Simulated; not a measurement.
## Run report: Si3NH9, molecular dynamics (part 1 of 3)

Si3NH9, computed with RKS r2SCAN-d4/6-31G*.

The geometry comes from this level: PBE0-D4/def2-TZVP. Figures and captions count atoms from 1; the log counts them from 0 in places.

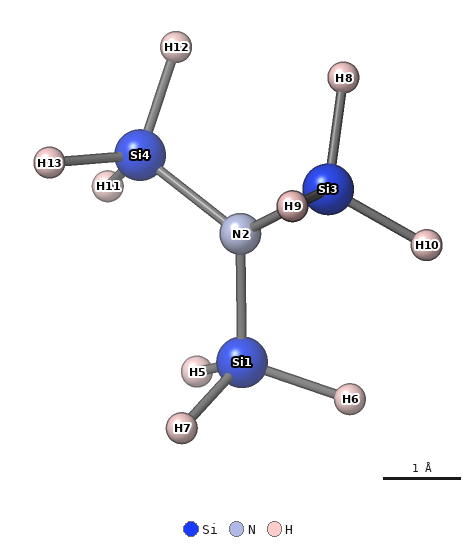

Fig. 1: The structure as given in the input (ball-and-stick view, seen at a tilt; atoms are numbered from 1 in the order of the input). Bond lengths as drawn: H–Si 1.48 to 1.49 Å and N–Si 1.74 Å.

## The input
```yaml
crystal:
  periodic: [false, false, false]
  atoms:
    - {symbol: Si, position_ang: [-0.529725, 1.425902, -0.832638]}
    - {symbol: N, position_ang: [-0.073912, -0.008430, 0.040225]}
    - {symbol: Si, position_ang: [0.779181, 0.134044, 1.549754]}
    - {symbol: Si, position_ang: [-0.260969, -1.569179, -0.705281]}
    - {symbol: H, position_ang: [-1.700745, 1.114165, -1.691059]}
    - {symbol: H, position_ang: [-0.870707, 2.494189, 0.140910]}
    - {symbol: H, position_ang: [0.567731, 1.925588, -1.706113]}
    - {symbol: H, position_ang: [0.527321, -1.083388, 2.361840]}
    - {symbol: H, position_ang: [2.249323, 0.267860, 1.354989]}
    - {symbol: H, position_ang: [0.294381, 1.342423, 2.264039]}
    - {symbol: H, position_ang: [-1.477626, -1.554057, -1.556650]}
    - {symbol: H, position_ang: [-0.386140, -2.597758, 0.358438]}
    - {symbol: H, position_ang: [0.902292, -1.926058, -1.563553]}
basis:
  gaussian: {orbitals: "6-31G*"}
hamiltonian: {xc: {name: r2SCAN}, dispersion: d4}
md: {timestep: 2 fs, n_steps: 30, ensemble: nvt_nose_hoover, temperature: 300, initial_velocities: maxwell_boltzmann, seed: 100}
```

Run on 4 threads of Arm Neoverse V1, 23 GiB of memory available, shared host.

Launched with:
```bash
dft run in.yaml --threads 4 --pin off --events-out ev --progress --plain --max-ram 10444MiB
```

## The program's output
```
Functional definition: r2SCAN
  name "r2SCAN"
  cite "Furness, Kaplan, Ning, Perdew & Sun, J. Phys. Chem. Lett. 11, 8208 (2020) doi:10.1021/acs.jpclett.0c02405"
  cite "Furness, Kaplan, Ning, Perdew & Sun, J. Phys. Chem. Lett. 11, 9248 (2020) doi:10.1021/acs.jpclett.0c03077"
  parent r2scan
  parameter k0 = 0.174
  parameter k1 = 0.065
  parameter a1 = 4.9479
  exchange = r2scan_x(k0 = k0, k1 = k1, a1 = a1)
  correlation = r2scan_c
1202 factors; their error is unknown
mean field evaluation 1: about -25259.3737 eV, gradient 5.8e1 eV
mean field evaluation 2: about -25235.7155 eV, gradient 1.1e2 eV
mean field evaluation 4: about -25266.0632 eV, gradient 2.0e0 eV
mean field evaluation 8: about -25265.9691 eV, gradient 1.1e-2 eV
mean field -25265.96908964 eV, -928.5072381553 hartree, gradient 5.8e-6 eV, S^2 0.000000; 0 other end points of the search recorded, 0 dependent functions left out
the calculation of the forces begins
reference -25265.96910233 eV, -928.5072386216 hartree; 29, 29 occupied and 61, 61 virtual orbitals, 1202 factors
md step     0: t =     0.00 fs  T =   300.0 K  F+E_penalty+E_count = -25266.05410564 eV  E_kin = 0.426558 eV  conserved = -25265.62754764 eV  (25 SCF iters)
these checks for a lower state are left out or cut short: starts, cluster_reference, orbital_swaps, neighbouring_geometries, increment
1202 factors; their error is unknown
mean field evaluation 16: about -25265.9341 eV, gradient 2.6e0 eV
mean field -25265.85694396 eV, -928.5031168777 hartree, gradient 2.4e-5 eV, S^2 0.000000; 0 other end points of the search recorded, 0 dependent functions left out
the calculation of the forces begins
reference -25265.85695667 eV, -928.5031173447 hartree; 29, 29 occupied and 61, 61 virtual orbitals, 1202 factors
md step     1: t =     2.00 fs  T =   233.0 K  F+E_penalty+E_count = -25265.94205912 eV  E_kin = 0.331307 eV  conserved = -25265.61075956 eV  (26 SCF iters, 3 dispersion substeps)
[... from here on the SCF iterations and repeated set-up lines of each step are left out, up to the last step ...]
md step     2: t =     4.00 fs  T =   152.4 K  F+E_penalty+E_count = -25265.81720710 eV  E_kin = 0.216745 eV  conserved = -25265.60052146 eV  (26 SCF iters, 3 dispersion substeps)
md step     3: t =     6.00 fs  T =   150.0 K  F+E_penalty+E_count = -25265.82621219 eV  E_kin = 0.213348 eV  conserved = -25265.61304696 eV  (27 SCF iters, 3 dispersion substeps)
md step     4: t =     8.00 fs  T =   132.1 K  F+E_penalty+E_count = -25265.80494699 eV  E_kin = 0.187829 eV  conserved = -25265.61749611 eV  (26 SCF iters, 3 dispersion substeps)
md step     5: t =    10.00 fs  T =    69.3 K  F+E_penalty+E_count = -25265.69926478 eV  E_kin = 0.098525 eV  conserved = -25265.60131848 eV  (28 SCF iters, 3 dispersion substeps)
md step     6: t =    12.00 fs  T =    91.9 K  F+E_penalty+E_count = -25265.73101132 eV  E_kin = 0.130712 eV  conserved = -25265.60111382 eV  (27 SCF iters, 3 dispersion substeps)
md step     7: t =    14.00 fs  T =   189.6 K  F+E_penalty+E_count = -25265.89128450 eV  E_kin = 0.269597 eV  conserved = -25265.62302315 eV  (28 SCF iters, 3 dispersion substeps)
md step     8: t =    16.00 fs  T =   198.8 K  F+E_penalty+E_count = -25265.89557766 eV  E_kin = 0.282736 eV  conserved = -25265.61497851 eV  (27 SCF iters, 3 dispersion substeps)
md step     9: t =    18.00 fs  T =   165.8 K  F+E_penalty+E_count = -25265.83433616 eV  E_kin = 0.235699 eV  conserved = -25265.60160081 eV  (28 SCF iters, 3 dispersion substeps)
md step    10: t =    20.00 fs  T =   196.0 K  F+E_penalty+E_count = -25265.88666539 eV  E_kin = 0.278689 eV  conserved = -25265.61185222 eV  (26 SCF iters, 3 dispersion substeps)
md step    11: t =    22.00 fs  T =   214.6 K  F+E_penalty+E_count = -25265.92083080 eV  E_kin = 0.305192 eV  conserved = -25265.62063534 eV  (26 SCF iters, 3 dispersion substeps)
md step    12: t =    24.00 fs  T =   151.7 K  F+E_penalty+E_count = -25265.81778053 eV  E_kin = 0.215760 eV  conserved = -25265.60808428 eV  (26 SCF iters, 3 dispersion substeps)
md step    13: t =    26.00 fs  T =   120.7 K  F+E_penalty+E_count = -25265.76241100 eV  E_kin = 0.171556 eV  conserved = -25265.59778910 eV  (26 SCF iters, 3 dispersion substeps)
md step    14: t =    28.00 fs  T =   184.8 K  F+E_penalty+E_count = -25265.87425755 eV  E_kin = 0.262701 eV  conserved = -25265.61957648 eV  (28 SCF iters, 3 dispersion substeps)
md step    15: t =    30.00 fs  T =   190.3 K  F+E_penalty+E_count = -25265.87917362 eV  E_kin = 0.270631 eV  conserved = -25265.61798410 eV  (27 SCF iters, 3 dispersion substeps)
md step    16: t =    32.00 fs  T =   134.0 K  F+E_penalty+E_count = -25265.78120690 eV  E_kin = 0.190512 eV  conserved = -25265.60143942 eV  (27 SCF iters, 3 dispersion substeps)
md step    17: t =    34.00 fs  T =   141.0 K  F+E_penalty+E_count = -25265.79642967 eV  E_kin = 0.200522 eV  conserved = -25265.60784993 eV  (27 SCF iters, 3 dispersion substeps)
md step    18: t =    36.00 fs  T =   169.2 K  F+E_penalty+E_count = -25265.84658736 eV  E_kin = 0.240612 eV  conserved = -25265.61936856 eV  (26 SCF iters, 3 dispersion substeps)
md step    19: t =    38.00 fs  T =   120.7 K  F+E_penalty+E_count = -25265.76912409 eV  E_kin = 0.171564 eV  conserved = -25265.61238814 eV  (27 SCF iters, 3 dispersion substeps)
md step    20: t =    40.00 fs  T =    68.6 K  F+E_penalty+E_count = -25265.67745777 eV  E_kin = 0.097571 eV  conserved = -25265.59571946 eV  (28 SCF iters, 3 dispersion substeps)
md step    21: t =    42.00 fs  T =   129.5 K  F+E_penalty+E_count = -25265.77954869 eV  E_kin = 0.184142 eV  conserved = -25265.61238817 eV  (28 SCF iters, 3 dispersion substeps)
md step    22: t =    44.00 fs  T =   186.3 K  F+E_penalty+E_count = -25265.86617502 eV  E_kin = 0.264939 eV  conserved = -25265.62015643 eV  (26 SCF iters, 3 dispersion substeps)
md step    23: t =    46.00 fs  T =   169.0 K  F+E_penalty+E_count = -25265.82258576 eV  E_kin = 0.240322 eV  conserved = -25265.60345470 eV  (27 SCF iters, 3 dispersion substeps)
md step    24: t =    48.00 fs  T =   195.9 K  F+E_penalty+E_count = -25265.85943857 eV  E_kin = 0.278496 eV  conserved = -25265.60456575 eV  (26 SCF iters, 3 dispersion substeps)
md step    25: t =    50.00 fs  T =   264.7 K  F+E_penalty+E_count = -25265.96853132 eV  E_kin = 0.376425 eV  conserved = -25265.61889932 eV  (26 SCF iters, 3 dispersion substeps)
md step    26: t =    52.00 fs  T =   251.0 K  F+E_penalty+E_count = -25265.94582398 eV  E_kin = 0.356845 eV  conserved = -25265.61937948 eV  (26 SCF iters, 3 dispersion substeps)
md step    27: t =    54.00 fs  T =   162.0 K  F+E_penalty+E_count = -25265.79713649 eV  E_kin = 0.230374 eV  conserved = -25265.60010551 eV  (26 SCF iters, 3 dispersion substeps)
md step    28: t =    56.00 fs  T =   144.3 K  F+E_penalty+E_count = -25265.77543031 eV  E_kin = 0.205121 eV  conserved = -25265.60591785 eV  (27 SCF iters, 3 dispersion substeps)
md step    29: t =    58.00 fs  T =   159.1 K  F+E_penalty+E_count = -25265.80843421 eV  E_kin = 0.226268 eV  conserved = -25265.62011501 eV  (26 SCF iters, 3 dispersion substeps)
these checks for a lower state are left out or cut short: starts, cluster_reference, orbital_swaps, neighbouring_geometries, increment
1202 factors; their error is unknown
mean field -25265.62833451 eV, -928.4947156352 hartree, gradient 2.3e-5 eV, S^2 0.000000; 0 other end points of the search recorded, 0 dependent functions left out
the calculation of the forces begins
reference -25265.62834719 eV, -928.4947161011 hartree; 29, 29 occupied and 61, 61 virtual orbitals, 1202 factors
1202 factors; their error is unknown
mean field evaluation 256: about -25265.6283 eV, gradient 5.8e-5 eV
mean field -25265.62833451 eV, -928.4947156352 hartree, gradient 2.3e-5 eV, S^2 0.000000; 1 other end points of the search recorded, 0 dependent functions left out
the calculation of the forces begins
reference -25265.62834719 eV, -928.4947161011 hartree; 29, 29 occupied and 61, 61 virtual orbitals, 1202 factors
md step    30: t =    60.00 fs  T =   105.0 K  F+E_penalty+E_count = -25265.71295349 eV  E_kin = 0.149229 eV  conserved = -25265.60378657 eV  (25 SCF iters, 3 dispersion substeps)
```

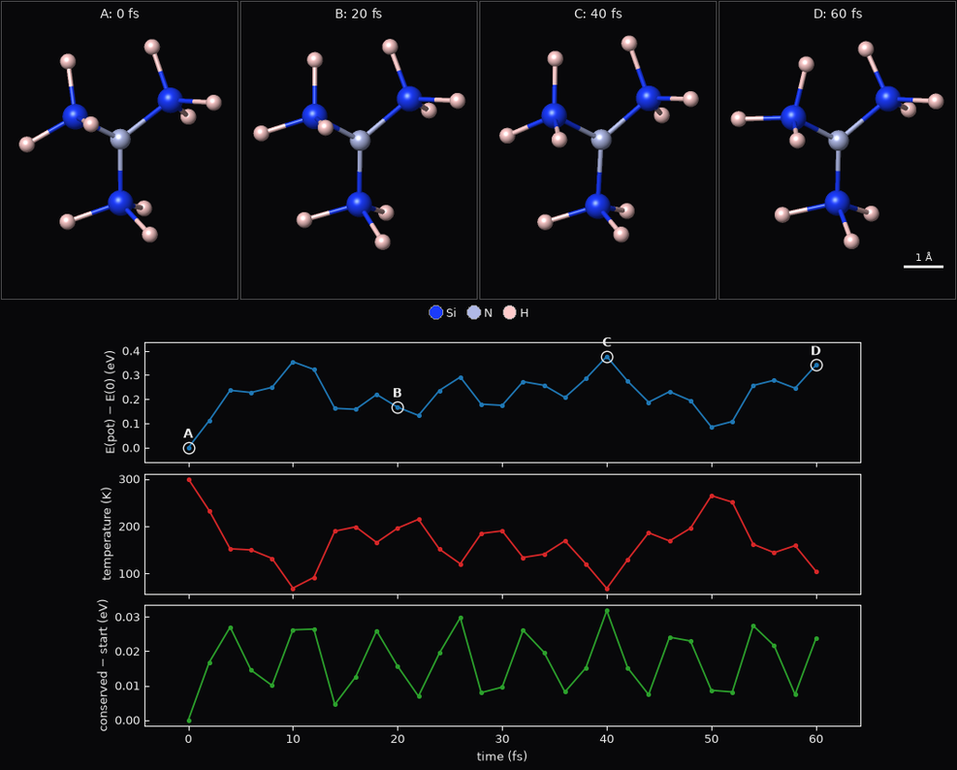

Fig. 2: Frames of the molecular dynamics (ball-and-stick, seen at a tilt) above the curves, on which the letters mark them. The trajectory kept here has 31 frames over 60 fs. The temperature starts at 300 K, ranges from 69 to 300 K and averages 162 K over the second half. The potential energy ends 0.341 eV above its first value. The conserved quantity stays within 0.032 eV. After an unweighted best fit of the last frame on the first, the root-mean-square displacement is 0.34 Å, and H12 has moved furthest (0.59 Å).

```
Total energy: -25265.71296617 eV, -928.4978257913 hartree
Atom 0 at    -0.514618     1.408356    -0.856650 Å, force    -0.465943     1.598571    -1.093490 eV/Å
Atom 1 at    -0.049832     0.011430     0.002585 Å, force     0.651184     0.379323     1.652249 eV/Å
Atom 2 at     0.758246     0.111088     1.598911 Å, force     0.664045     0.432186    -1.059962 eV/Å
Atom 3 at    -0.267289    -1.531136    -0.713919 Å, force     0.029166    -1.173841    -0.091653 eV/Å
Atom 4 at    -1.828739     1.059068    -1.492903 Å, force    -0.009252     0.262056     0.178470 eV/Å
Atom 5 at    -0.586399     2.650741     0.052440 Å, force    -0.004911    -0.787733    -0.455884 eV/Å
Atom 6 at     0.339233     1.778156    -2.072894 Å, force    -0.087137    -0.185301     0.648496 eV/Å
Atom 7 at     0.387344    -1.081721     2.308732 Å, force     0.009840    -0.867223     0.485073 eV/Å
Atom 8 at     2.263580     0.338344     1.517594 Å, force    -0.508246    -0.390466    -0.143750 eV/Å
Atom 9 at     0.346674     1.235904     2.429254 Å, force    -0.511932     0.588433     0.056370 eV/Å
Atom 10 at    -1.633498    -2.010407    -1.073904 Å, force    -0.137621     0.443689     0.088714 eV/Å
Atom 11 at     0.260708    -2.484580     0.260650 Å, force     0.120596    -0.417656     0.346722 eV/Å
Atom 12 at     0.560790    -1.709982    -1.903014 Å, force     0.250210     0.117960    -0.611355 eV/Å
Dipole moment:    -0.001913     0.016432     0.104875 e Å
```

## Trajectory as extended XYZ (Å, eV, eV/Å), 31 frames, from step=0 to step=30
```
13
Properties=species:S:1:pos:R:3:forces:R:3 step=0 time_fs=0.0 energy=-25266.05411 temperature=300.0
Si   -0.5297    1.4259   -0.8326   -0.0393   0.1779  -0.1164
N    -0.0739   -0.0084    0.0402   -0.1304  -0.0104   0.0679
Si    0.7792    0.1340    1.5498    0.1226   0.0196   0.1775
Si   -0.2610   -1.5692   -0.7053   -0.0060  -0.1914  -0.1014
H    -1.7007    1.1142   -1.6911   -0.0363   0.0183  -0.0364
H    -0.8707    2.4942    0.1409   -0.0169   0.0515   0.0078
H     0.5677    1.9256   -1.7061    0.0264   0.0533  -0.0516
H     0.5273   -1.0834    2.3618    0.0089  -0.0265   0.0470
H     2.2493    0.2679    1.3550    0.0719   0.0079   0.0314
H     0.2944    1.3424    2.2640    0.0037   0.0319   0.0445
H    -1.4776   -1.5541   -1.5567   -0.0333  -0.0280  -0.0339
H    -0.3861   -2.5978    0.3584   -0.0063  -0.0528   0.0120
H     0.9023   -1.9261   -1.5636    0.0350  -0.0514  -0.0484
13
Properties=species:S:1:pos:R:3:forces:R:3 step=1 time_fs=2.0 energy=-25265.94206 temperature=233.0
Si   -0.5283    1.4236   -0.8358    0.0246   0.9833   0.0074
N    -0.0682    0.0046    0.0441   -0.2894  -0.3849  -0.3098
Si    0.7766    0.1324    1.5543    1.0927   0.0782  -0.6171
Si   -0.2633   -1.5724   -0.7097   -0.2925   0.5166   0.3887
H    -1.7348    1.0985   -1.6595    0.1852   0.0870  -0.0140
H    -0.8913    2.5188    0.1748    0.2180  -0.4609  -0.5509
H     0.5950    1.9441   -1.7400   -0.5488  -0.1821   0.3444
H     0.5422   -1.0800    2.3124   -0.1386  -0.5847   0.4900
H     2.2917    0.2330    1.3421   -0.6235   0.0829   0.1862
H     0.2692    1.3094    2.2464   -0.0624   0.4828   0.3678
H    -1.4946   -1.6009   -1.5484    0.0551   0.0085   0.0338
H    -0.3464   -2.5297    0.4029   -0.0628  -0.3760   0.1094
H     0.8933   -1.8928   -1.5374    0.4425  -0.2506  -0.4358
13
Properties=species:S:1:pos:R:3:forces:R:3 step=2 time_fs=4.0 energy=-25265.81721 temperature=152.4
Si   -0.5269    1.4227   -0.8390   -0.0680   1.3061   0.0734
N    -0.0634    0.0167    0.0471   -0.3961  -0.7046  -0.5949
Si    0.7756    0.1309    1.5579    1.3767  -0.0235  -0.8090
Si   -0.2660   -1.5750   -0.7135   -0.2343   0.7982   0.7903
H    -1.7617    1.0862   -1.6284    0.3247   0.1280  -0.0383
H    -0.9036    2.5257    0.1875    0.3210  -0.6013  -0.7474
H     0.6013    1.9557   -1.7608   -0.7612  -0.2766   0.4751
H     0.5517   -1.0991    2.2818   -0.1832  -0.6367   0.5916
H     2.3102    0.2012    1.3364   -0.8762   0.1852   0.2684
H     0.2415    1.2948    2.2429   -0.0098   0.5564   0.4643
H    -1.5094   -1.6474   -1.5388    0.1313   0.0495   0.0851
H    -0.3091   -2.4760    0.4515   -0.0912  -0.4635  -0.0326
H     0.9013   -1.8692   -1.5280    0.4662  -0.3171  -0.5260
```
